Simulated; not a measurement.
## Geometry relaxation, with input and output: B4HN4 (part 1 of 3)

B4HN4 (slab, 9 atoms in the cell), computed with DFT PBE+D3(BJ), scalar-relativistic, plane waves, PAW, spin-polarised.

The structure derives from an entry of the Crystallography Open Database. The input holds or restrains some coordinates. Forces given for the steps count only the free coordinates. It belongs to a series of runs on one base structure; here: H put at a bridge N-B site.

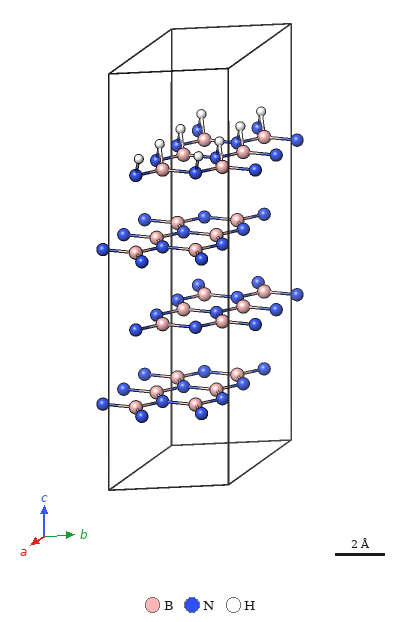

Figure 1. The starting structure (ball-and-stick view of the 3 × 2 repeat of the cell, with the vacuum cut short, seen slightly off an axis; bonded neighbours outside the cell are drawn too). An atom can appear more than once, as a periodic image. Near neighbours in the periodic cell (some may lie outside the picture): B has 3 N at 1.45 Å; N has 3 B at 1.45 Å; B has 1 H at 1.15 Å and 3 N at 1.45 Å; N has 3 B at 1.45 Å and 1 H at 1.15 Å; H has 1 B at 1.15 Å and 1 N at 1.15 Å.

## Input
```yaml
crystal:
  lattice:
    - [2.5064381127, 0.0, 0.0]
    - [-1.2532190563, 2.1706390786, 0.0]
    - [0.0, 0.0, 28.925271178]
  atoms:
    - { symbol: B, position: [0.6666666667, 0.3333333333, 0.2938606849] }
    - { symbol: "N", position: [0.3333333333, 0.6666666667, 0.2938606849] }
    - { symbol: B, position: [0.3333333333, 0.6666666667, 0.4082389981] }
    - { symbol: "N", position: [0.6666666667, 0.3333333333, 0.4082389981] }
    - { symbol: B, position: [0.6666666667, 0.3333333333, 0.5226173113] }
    - { symbol: "N", position: [0.3333333333, 0.6666666667, 0.5226173113] }
    - { symbol: B, position: [0.3333333333, 0.6666666667, 0.6369956245] }
    - { symbol: "N", position: [0.6666666667, 0.3333333333, 0.6369956245] }
    - { symbol: H, position: [0.0, 0.5, 0.6681102853], spin: 1.0 }
basis:
  ecutwfc: 420
kpoints:
  mp_grid: { grid: [12, 12, 1] }
hamiltonian:
  xc: pbe
  dispersion: d3bj
scf:
  occupations: { method: gaussian, width: 0.05 }
output:
  forces: true
  eigenvalues: true
  populations: true
  write_density: true
  write_potential: true
  elf: true
  volumetric_format: npy
magnetization:
  spin_polarized: true
relax:
  adjacent_minimum: "off"
  f_tol: 0.03
  max_steps: 70
  constraints: [{ sites: [0, 1, 2, 3] }]
efield:
  axis: 3
  dipole_correction: true
  ramp_width: 0.04
```

Machine: 2 threads of Arm Neoverse V1, 24 GiB of memory available, shared host.

Launch command:
```bash
dft run input.yaml --threads 2 --pin off --max-ram 5120MiB --backend cpu --events-out ev --progress --plain --runs-dir out
```

## The program's output
```
Engine: dft, aarch64-unknown-linux-gnu
Pseudopotentials: kind: paw
Pseudopotential: B, paw, valence charge 3, recommended cutoff 420 eV (normal), B.paw
Pseudopotential: N, paw, valence charge 5, recommended cutoff 420 eV (normal), N.paw
Pseudopotential: H, paw, valence charge 1, recommended cutoff 420 eV (normal), H.paw
Functional definition: PBE
  parameter kappa = 0.804
  parameter beta = 0.06672455060314922
  exchange = pbe_x(kappa = kappa, mu = beta*pi^2/3)
  correlation = pbe_c(beta = beta)
Crystal: 9 atoms, lattice volume = 157.370 Å³
Basis set: ecut = 420 eV, 3091 PW (Γ), exchange–correlation on 36×36×400 points (8 copies of the dense FFT grid, shifted against one another)
Bands: 26, of which v1, the nominal top of the filled ones, is band 17 counted from 1 (16 counted from 0)
Symmetry: 2 space group operations
k-points: 43 of 144 (time reversal used)
Non-local potential: B, projectors of the file, l = 0: 2, l = 1: 2, l = 2: 1
Non-local potential: N, projectors of the file, l = 0: 2, l = 1: 2, l = 2: 1
Non-local potential: H, projectors of the file, l = 0: 2, l = 1: 1
PAW form: soft (Blöchl's): semilocal exchange-correlation on the pseudo side does not see the compensation charge
PAW one-centre angular grid: B, 110 points (default); XC on 64 Gauss nodes
PAW one-centre angular grid: N, 110 points (default); XC on 64 Gauss nodes
PAW one-centre angular grid: H, 110 points (default); XC on 64 Gauss nodes
Starting moments: Σ|m| = 1 μB on 1 of 9 sites
Initial wavefunctions: pseudopotential atomic-orbital guess
Functional: x = pbe(κ = 0.804, μ = 0.2195149727645171), c = pbe(β = 0.06672455060314922)
SCF iter   1: F=—  HF=-2189.253085 eV  |F-HF|=—  |Δ(HF+E_count)|=         —  Δρ=5.73e-2 (↑5.57e-2 ↓5.73e-2)  dr2=1.95e1  dr2_m=2.58e-1  M=0.195 μB ∫|m|=0.212 μB  β_m=0.30  ethr=3.10e-3  p=-0.000 e·Å  D=-5.55e-7 V/Å  ΔV_dip=0.00 eV  dr2_dipole=1.20e-2  V_vac-E_F(+/−)=6.74/6.74 eV  ⟨swp⟩=8.5  Hψ=13803  notcnv=0  defer=22
efield: sawtooth ramp at fractional position 0.9610 (placed from the atoms, in the widest stretch of the axis that holds none; the zero of the levels goes with the place), width 0.0400; the density the first Hamiltonian is built on has a dipole p = -0.000 e·Å; the dipole correction subtracts the counter field D = -5.55e-7 V/Å, which shifts the + side's vacuum level by +0.00 eV against the − side's; the planar-averaged density in the ramp window peaks in size at 1.8e-6 e/Å³
preconditioner: auto → Resta (q_TF=auto, 2.103 Å⁻¹)  ε∞=1.9  [insulator: Δε(μ)=0.051 eV  Ē_g=17.612 eV  σ=0.050 eV  W_gap=0.53  n_scr=18 (ndim 8)  ℏωp=17.0 eV  f_vac=0.506  D(μ)=0.70/eV (n_scr^D=8)  ε∞_Penn≈1.9  vacuum switching on, ρ_ref=2.2e-2 e/Å³]
spin=Collinear: Resta preconditioning applied to the charge; magnetization (m = ρ↑ − ρ↓) channel mixes plain (no charge-response kernel on spin).
SCF iter   2: F=—  HF=-2184.335947 eV  |F-HF|=—  |Δ(HF+E_count)|=    4.92e0  Δρ=3.14e-2 (↑2.83e-2 ↓3.14e-2)  dr2=4.88e0  dr2_m=1.64e-1  M=0.151 μB ∫|m|=0.167 μB  β_m=0.30  ethr=3.10e-3  p=0.025 e·Å  D=2.91e-2 V/Å  ΔV_dip=-0.84 eV  dr2_dipole=8.85e-4  V_vac-E_F(+/−)=4.58/5.42 eV  ⟨swp⟩=3.2  Hψ=5300  notcnv=0  defer=333  κ⁻¹=1.0e0(r=1)
preconditioner: auto → LDOS  [metal: Δε(μ)=0.005 eV  Ē_g=16.755 eV  σ=0.050 eV  W_gap=0.05  n_scr=18 (ndim 8)  ℏωp=17.0 eV  f_vac=0.513  D(μ)=0.65/eV (n_scr^D=6)]
spin=Collinear: LDOS preconditioning applied to the charge; magnetization (m = ρ↑ − ρ↓) channel mixes plain (no charge-response kernel on spin).
SCF iter   3: F=—  HF=-2182.922469 eV  |F-HF|=—  |Δ(HF+E_count)|=    1.41e0  Δρ=1.73e-2 (↑1.37e-2 ↓1.73e-2)  dr2=7.12e-1  dr2_m=9.15e-2  M=0.189 μB ∫|m|=0.193 μB  β_m=0.30  ethr=3.10e-3  p=0.036 e·Å  D=4.11e-2 V/Å  ΔV_dip=-1.19 eV  dr2_dipole=2.47e-3  V_vac-E_F(+/−)=2.75/3.94 eV  ⟨swp⟩=3.9  Hψ=5312  notcnv=0  defer=369  κ⁻¹=3.0e-2(r=2)
SCF iter   4: F=—  HF=-2182.799845 eV  |F-HF|=—  |Δ(HF+E_count)|=   1.23e-1  Δρ=8.78e-3 (↑6.13e-3 ↓8.78e-3)  dr2=8.04e-2  dr2_m=5.59e-2  M=0.167 μB ∫|m|=0.170 μB  β_m=0.30  ethr=2.16e-3  p=0.026 e·Å  D=2.94e-2 V/Å  ΔV_dip=-0.85 eV  dr2_dipole=3.95e-3  V_vac-E_F(+/−)=2.21/3.07 eV  ⟨swp⟩=4.0  Hψ=4639  notcnv=0  defer=344  κ⁻¹=1.0e-3(r=3)
SCF iter   5: F=—  HF=-2182.832568 eV  |F-HF|=—  |Δ(HF+E_count)|=   3.27e-2  Δρ=5.52e-3 (↑4.44e-3 ↓5.52e-3)  dr2=1.09e-2  dr2_m=3.29e-2  M=0.142 μB ∫|m|=0.145 μB  β_m=0.30  ethr=2.44e-4  p=0.006 e·Å  D=7.38e-3 V/Å  ΔV_dip=-0.21 eV  dr2_dipole=2.08e-4  V_vac-E_F(+/−)=2.48/2.69 eV  ⟨swp⟩=3.7  Hψ=4375  notcnv=0  defer=329  κ⁻¹=3.2e-4(r=4)
SCF iter   6: F=—  HF=-2182.853510 eV  |F-HF|=—  |Δ(HF+E_count)|=   2.09e-2  Δρ=4.02e-3 (↑3.54e-3 ↓4.02e-3)  dr2=1.87e-3  dr2_m=2.00e-2  M=0.117 μB ∫|m|=0.119 μB  β_m=0.30  ethr=3.30e-5  p=0.001 e·Å  D=8.50e-4 V/Å  ΔV_dip=-0.02 eV  dr2_dipole=3.04e-6  V_vac-E_F(+/−)=2.62/2.64 eV  ⟨swp⟩=2.8  Hψ=4366  notcnv=0  defer=323  κ⁻¹=3.6e-5(r=5)
SCF iter   7: F=—  HF=-2182.867262 eV  |F-HF|=—  |Δ(HF+E_count)|=   1.38e-2  Δρ=2.93e-3 (↑2.92e-3 ↓2.93e-3)  dr2=2.25e-4  dr2_m=1.22e-2  M=0.097 μB ∫|m|=0.099 μB  β_m=0.51  ethr=5.66e-6  p=0.000 e·Å  D=7.12e-5 V/Å  ΔV_dip=-0.00 eV  dr2_dipole=1.86e-7  V_vac-E_F(+/−)=2.62/2.62 eV  ⟨swp⟩=2.6  Hψ=4144  notcnv=0  defer=323
Mixer restart at iter 7: flushing history
spin-set hold released at iteration 7 (site moments contracting): the magnetisation degrees of freedom join the quasi-Newton model from the next iteration; the mixer history was flushed
SCF iter   8: F=—  HF=-2182.879558 eV  |F-HF|=—  |Δ(HF+E_count)|=   1.23e-2  Δρ=2.00e-3 (↑2.00e-3 ↓1.88e-3)  dr2=1.98e-3  dr2_m=5.29e-3  M=0.056 μB ∫|m|=0.059 μB  β_m=0.58  ethr=6.82e-7  p=0.000 e·Å  D=7.68e-5 V/Å  ΔV_dip=-0.00 eV  dr2_dipole=1.79e-4  V_vac-E_F(+/−)=2.62/2.62 eV  ⟨swp⟩=3.0  Hψ=4547  notcnv=0  defer=321
density mixer auto → msr1: a metal under ldos (density of states about μ 0.28 of a free-electron gas's, 18 screened modes)
SCF iter   9: F=—  HF=-2182.887321 eV  |F-HF|=—  |Δ(HF+E_count)|=   7.76e-3  Δρ=9.55e-4 (↑9.55e-4 ↓8.52e-4)  dr2=2.53e-3  dr2_m=1.08e-3  M=0.029 μB ∫|m|=0.030 μB  β_m=0.79  ethr=6.82e-7  p=-0.000 e·Å  D=-3.93e-4 V/Å  ΔV_dip=0.01 eV  dr2_dipole=2.93e-4  V_vac-E_F(+/−)=2.67/2.66 eV  ⟨swp⟩=3.2  Hψ=4932  notcnv=0  defer=321
SCF iter  10: F=—  HF=-2182.888586 eV  |F-HF|=—  |Δ(HF+E_count)|=   1.26e-3  Δρ=4.67e-4 (↑4.67e-4 ↓3.81e-4)  dr2=1.26e-3  dr2_m=2.14e-4  M=0.025 μB ∫|m|=0.025 μB  β_m=0.71  ethr=6.82e-7  p=-0.003 e·Å  D=-3.16e-3 V/Å  ΔV_dip=0.09 eV  dr2_dipole=9.15e-5  V_vac-E_F(+/−)=2.73/2.64 eV  ⟨swp⟩=2.8  Hψ=4078  notcnv=0  defer=321
SCF iter  11: F=—  HF=-2182.888844 eV  |F-HF|=—  |Δ(HF+E_count)|=   2.58e-4  Δρ=2.07e-4 (↑2.07e-4 ↓1.51e-4)  dr2=2.97e-4  dr2_m=3.60e-5  M=0.020 μB ∫|m|=0.021 μB  β_m=0.57  ethr=6.82e-7  p=-0.002 e·Å  D=-2.48e-3 V/Å  ΔV_dip=0.07 eV  dr2_dipole=9.02e-5  V_vac-E_F(+/−)=2.78/2.71 eV  ⟨swp⟩=2.5  Hψ=3832  notcnv=0  defer=321
SCF iter  12: F=—  HF=-2182.888852 eV  |F-HF|=—  |Δ(HF+E_count)|=   7.46e-6  Δρ=1.13e-4 (↑1.13e-4 ↓8.86e-5)  dr2=8.18e-5  dr2_m=1.30e-5  M=0.017 μB ∫|m|=0.018 μB  β_m=0.58  ethr=6.82e-7  p=-0.004 e·Å  D=-4.79e-3 V/Å  ΔV_dip=0.14 eV  dr2_dipole=1.19e-5  V_vac-E_F(+/−)=2.81/2.67 eV  ⟨swp⟩=2.1  Hψ=2878  notcnv=0  defer=317
SCF iter  13: F=—  HF=-2182.888865 eV  |F-HF|=—  |Δ(HF+E_count)|=   1.36e-5  Δρ=5.77e-5 (↑5.77e-5 ↓5.73e-5)  dr2=9.28e-6  dr2_m=4.53e-6  M=0.014 μB ∫|m|=0.014 μB  β_m=0.79  ethr=6.82e-8  p=-0.005 e·Å  D=-5.34e-3 V/Å  ΔV_dip=0.15 eV  dr2_dipole=3.20e-6  V_vac-E_F(+/−)=2.83/2.68 eV  ⟨swp⟩=21.9  Hψ=25365  notcnv=0
SCF iter  14: F=—  HF=-2182.888888 eV  |F-HF|=—  |Δ(HF+E_count)|=   2.26e-5  Δρ=2.97e-5 (↑2.80e-5 ↓2.97e-5)  dr2=5.37e-6  dr2_m=8.63e-7  M=0.009 μB ∫|m|=0.009 μB  β_m=0.75  ethr=2.81e-8  p=-0.006 e·Å  D=-6.35e-3 V/Å  ΔV_dip=0.18 eV  dr2_dipole=1.73e-9  V_vac-E_F(+/−)=2.85/2.67 eV  ⟨swp⟩=16.1  Hψ=19201  notcnv=0
SCF iter  15: F=—  HF=-2182.888893 eV  |F-HF|=—  |Δ(HF+E_count)|=   5.40e-6  Δρ=1.74e-5 (↑1.66e-5 ↓1.74e-5)  dr2=4.72e-7  dr2_m=3.75e-7  M=0.006 μB ∫|m|=0.006 μB  β_m=0.80  ethr=1.63e-8  p=-0.006 e·Å  D=-6.35e-3 V/Å  ΔV_dip=0.18 eV  dr2_dipole=7.01e-8  V_vac-E_F(+/−)=2.85/2.67 eV  ⟨swp⟩=15.2  Hψ=18521  notcnv=0
SCF iter  16: F=—  HF=-2182.888896 eV  |F-HF|=—  |Δ(HF+E_count)|=   2.86e-6  Δρ=1.20e-5 (↑1.19e-5 ↓1.20e-5)  dr2=6.62e-7  dr2_m=1.60e-7  M=0.004 μB ∫|m|=0.004 μB  β_m=0.68  ethr=1.43e-9  p=-0.006 e·Å  D=-6.60e-3 V/Å  ΔV_dip=0.19 eV  dr2_dipole=2.61e-8  V_vac-E_F(+/−)=2.86/2.67 eV  ⟨swp⟩=13.4  Hψ=17552  notcnv=0
SCF iter  17: F=—  HF=-2182.888897 eV  |F-HF|=—  |Δ(HF+E_count)|=   9.65e-7  Δρ=8.14e-6 (↑8.14e-6 ↓6.94e-6)  dr2=5.58e-8  dr2_m=7.78e-8  M=0.003 μB ∫|m|=0.003 μB  β_m=0.84  ethr=1.43e-9  p=-0.006 e·Å  D=-6.59e-3 V/Å  ΔV_dip=0.19 eV  dr2_dipole=6.08e-9  V_vac-E_F(+/−)=2.86/2.67 eV  ⟨swp⟩=12.6  Hψ=16630  notcnv=0
SCF iter  18: F=—  HF=-2182.888898 eV  |F-HF|=—  |Δ(HF+E_count)|=   6.25e-7  Δρ=5.03e-6 (↑5.03e-6 ↓4.35e-6)  dr2=4.17e-8  dr2_m=2.61e-8  M=0.001 μB ∫|m|=0.002 μB  β_m=0.92  ethr=1.69e-10  p=-0.006 e·Å  D=-6.60e-3 V/Å  ΔV_dip=0.19 eV  dr2_dipole=3.26e-9  V_vac-E_F(+/−)=2.86/2.67 eV  ⟨swp⟩=12.2  Hψ=16219  notcnv=0
SCF iter  19: F=-2182.888898 eV  HF=-2182.888898 eV  |F-HF|=7.40e-9  |Δ(HF+E_count)|=   2.30e-7  Δρ=3.33e-6 (↑3.33e-6 ↓3.06e-6)  dr2=3.94e-8  dr2_m=6.99e-9  M=0.001 μB ∫|m|=0.001 μB  ethr=1.26e-10  p=-0.006 e·Å  D=-6.58e-3 V/Å  ΔV_dip=0.19 eV  dr2_dipole=1.44e-9  V_vac-E_F(+/−)=2.86/2.67 eV  ⟨swp⟩=12.3  Hψ=15770  notcnv=0
WARN: the starting moments were not kept: the SCF closed with an absolute magnetisation of 7.9e-4 μB, where they sum to 1 μB in size (1 site). That is at most 0.1 of that sum. Measured as dr2_m measures the in/out step, that magnetisation stands 1.2e-7 eV from none, at or under the dr2_threshold of 2.3e-5 eV: it is no larger than a step whose dr2_m would equal this threshold. The system may hold no moment; this SCF shows only that its start led to no more than that. To try another start: raise the starting moments (crystal.atoms[].spin, magnetization.per_species, magnetization.initial_magnetization, or on a non-collinear deck that types none of these the spinor_matrix: blocks that start its atoms; where the total moment is fixed, keep their sum and leave initial_magnetization as it is; typed ones take the place of any that the run laid by itself, positive ones on a crystal's lanthanoids without a Hubbard term where scf.initial_density.shell_occupations: [] is typed) or, if the notice of its spin-set hold's release reads "site moments contracting" or "site moments show no strong build", lengthen the hold (scf.mixing.spin_hold: { on: { confirm: 4 } }). Each may lead to a state that holds a moment. A second SCF, from the converged charge density, with the starting moments and any scf.initial_density.shell_occupations laid on it anew, would have followed, and was not run: the deck does not ask for one (magnetization.retry_lost_moments is false, the default). To let it run, set magnetization.retry_lost_moments: true and run the deck again, where that key's refused combinations let it; where memory then withholds it, that run's warning says so.
SCF 1 converged in 19 iterations: F = -2182.888898 eV  dr2 = 3.94e-8
  greatest PAW one-centre occupation: 0.801 electrons in one spin orbital (limit 2), on the N atom at site 7 (counted from 0), in its partial waves of l = 0
relax step   1: F+E_penalty+E_count = -2182.88889799 eV  Δ(F+E_penalty+E_count) = +0.000e0 eV  max|allowed force component| = 5.115e0 eV/Å  Δτ_max = 0.0000 Å  (19 SCF iters, dr2 threshold 2.25e-5 eV, accepted)
Initial density: handed on by an earlier stage of this run
Starting moments: Σ|m| = 1 μB on 1 of 9 sites; this step starts from the density that it was given
Initial wavefunctions: those handed on with the density
iter 1 solved again at ethr=2.77e-3 eV; its pass at ethr=3.10e-3 eV (dr2=9.14e-1 eV) is discarded
```

Run time: the PBE+D3(BJ) relaxation behind this (9 atoms in its input) took 8 min on 2 threads of Arm Neoverse V1. The machine was shared, so the time is rough. The program was a development build.
